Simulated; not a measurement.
# Single-point calculation, with input and output: C₃H₈Ge

- system: C₃H₈Ge (Ge(eta1-allyl)H3)
- method: RKS wB97M-V/6-31G*

Some settings of this run were made unusual or wrong on purpose. The geometry comes from this level: r2SCAN-D4/def2-SVP. Figures and captions count atoms from 1; the log counts them from 0 in places.

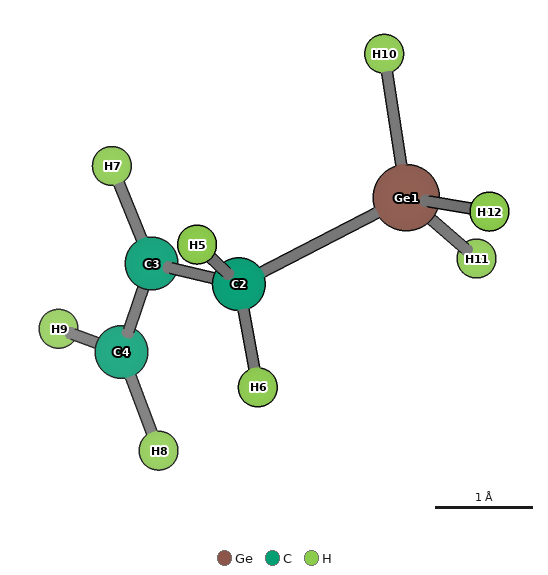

Figure 1. The structure (ball-and-stick view, seen at a tilt; atoms are numbered from 1 in the order of the input). Sticks mark near contacts.

**Outcome**

- outcome: converged
- total energy: −59770.2759 eV
- SCF solution under orbital rotations: stable
- largest force (length of the vector): 17.130 eV/Å
- dipole moment: 1.36 D
- hardware: 4 threads of Intel Xeon @ 2.50GHz, 180 GiB of memory available, shared host
- wall time: 29 s (CPU time 40 s)
- peak memory: 0.24 GiB

**What went wrong**

This input holds a deliberate fault: grid. The run converged all the same; its numbers are those of the faulty input and shouldn't be used.

**Input file**
```yaml
crystal:
  periodic: [false, false, false]
  atoms:
    - {symbol: Ge, position_ang: [-0.079455, -0.713883, -1.668960]}
    - {symbol: C, position_ang: [-0.078085, -0.778710, 0.305034]}
    - {symbol: C, position_ang: [0.511901, 0.458961, 0.893559]}
    - {symbol: C, position_ang: [-0.174051, 1.438000, 1.499547]}
    - {symbol: H, position_ang: [0.498040, -1.675218, 0.591805]}
    - {symbol: H, position_ang: [-1.118926, -0.926473, 0.636967]}
    - {symbol: H, position_ang: [1.600239, 0.572695, 0.784493]}
    - {symbol: H, position_ang: [-1.260222, 1.376647, 1.633111]}
    - {symbol: H, position_ang: [0.328791, 2.329259, 1.884698]}
    - {symbol: H, position_ang: [1.350125, -0.460249, -2.176377]}
    - {symbol: H, position_ang: [-0.991433, 0.428196, -2.141839]}
    - {symbol: H, position_ang: [-0.586944, -2.049246, -2.242049]}
basis:
  gaussian: {orbitals: "6-31G*", final_grid: {core_spheres: 1, valence_spheres: 1, degree: 3}}
hamiltonian: {xc: {name: wB97M-V}}
scf: {omitted_lower_state_checks: [starts]}
output: {forces: true}
```

Launch command:
```bash
dft run in.yaml --threads 4 --pin off --events-out ev --progress --plain --max-ram 3916MiB
```

**The program's output**
```
Functional definition: wB97M-V
  name "wB97M-V"
  cite "Mardirossian & Head-Gordon, J. Chem. Phys. 144, 214110 (2016) doi:10.1063/1.4952647"
  cite "Becke, J. Chem. Phys. 107, 8554 (1997) doi:10.1063/1.475007"
  cite "Vydrov & Van Voorhis, J. Chem. Phys. 133, 244103 (2010) doi:10.1063/1.3521275"
  # Of w^i u^j: cxij and so on, Table III.
  parameter omega = 0.3/bohr
  parameter cx = 0.15
  parameter cx01 = 1.007
  parameter cx10 = 0.259
  parameter css00 = 0.443
  parameter css04 = -1.437
  parameter css10 = -4.535
  parameter css20 = -3.390
  parameter css43 = 4.278
  parameter cos00 = 1.000
  parameter cos10 = 1.358
  parameter cos20 = 2.924
  parameter cos21 = -8.812
  parameter cos60 = -1.390
  parameter cos61 = 9.142
  parameter b = 6.0
  parameter c = 0.01
  gx(w, u) = 1 - cx + cx01*u + cx10*w
  gss(w, u) = css00 + css04*u^4 + css10*w + css20*w^2 + css43*w^4*u^3
  gos(w, u) = cos00 + cos10*w + (cos20 + cos21*u)*w^2 + (cos60 + cos61*u)*w^6
  exchange = spin_sum(e_x_unif_sr(omega)*gx(b97_w, b97_u_x)) + cx*exact_x_sr(omega) + exact_x_lr(omega)
  correlation = spin_sum(e_c_pw_mod_same_spin*gss(b97_w, b97_u_same))
      + integral(e_c_pw_mod_opposite_spin*gos(b97_w_opposite, b97_u_opposite)) + vv10(b, c)
these checks for a lower state are left out or cut short: starts
998 factors; integrals over basis functions are off by at most 7.1e-4 eV
266 factors; integrals over basis functions are off by at most 3.8e-6 eV
mean field evaluation 1: about -59743.2205 eV, gradient 3.3e1 eV
mean field evaluation 2: about -59744.4314 eV, gradient 2.4e1 eV
mean field evaluation 4: about -59745.6548 eV, gradient 1.3e0 eV
mean field evaluation 8: about -59720.7980 eV, gradient 2.0e2 eV
mean field evaluation 16: about -59770.2758 eV, gradient 7.7e-2 eV
mean field -59770.27578856 eV, -2196.5171214815 hartree, gradient 5.6e-5 eV, S^2 0.000000; 0 other end points of the search recorded, 0 dependent functions left out
the calculation of the forces begins
reference -59770.27591972 eV, -2196.5171263018 hartree; 29, 29 occupied and 67, 67 virtual orbitals, 998 factors
Total energy: -59770.27591972 eV, -2196.5171263018 hartree
Atom 0 at    -0.079455    -0.713883    -1.668960 Å, force     0.235485    -0.820706     1.027770 eV/Å
Atom 1 at    -0.078085    -0.778710     0.305034 Å, force     7.051348     4.190375     1.321522 eV/Å
Atom 2 at     0.511901     0.458961     0.893559 Å, force   -15.385736     6.025568     4.516867 eV/Å
Atom 3 at    -0.174051     1.438000     1.499547 Å, force    12.629205    -8.790411    -6.489226 eV/Å
Atom 4 at     0.498040    -1.675218     0.591805 Å, force    -1.823814     2.019570    -0.468174 eV/Å
Atom 5 at    -1.118926    -0.926473     0.636967 Å, force     0.859124     0.054918    -0.649697 eV/Å
Atom 6 at     1.600239     0.572695     0.784493 Å, force    -0.226742     0.201823    -0.372061 eV/Å
Atom 7 at    -1.260222     1.376647     1.633111 Å, force     0.385522    -0.475704    -0.005454 eV/Å
Atom 8 at     0.328791     2.329259     1.884698 Å, force    -1.802222    -2.250977    -0.297165 eV/Å
Atom 9 at     1.350125    -0.460249    -2.176377 Å, force    -3.121671    -0.813556     2.672648 eV/Å
Atom 10 at    -0.991433     0.428196    -2.141839 Å, force     0.374661     0.455973    -0.500453 eV/Å
Atom 11 at    -0.586944    -2.049246    -2.242049 Å, force     0.824841     0.203127    -0.756576 eV/Å
Dipole moment:    -0.122825    -0.111504     0.229776 e Å
Checks for a lower state left out: starts
```
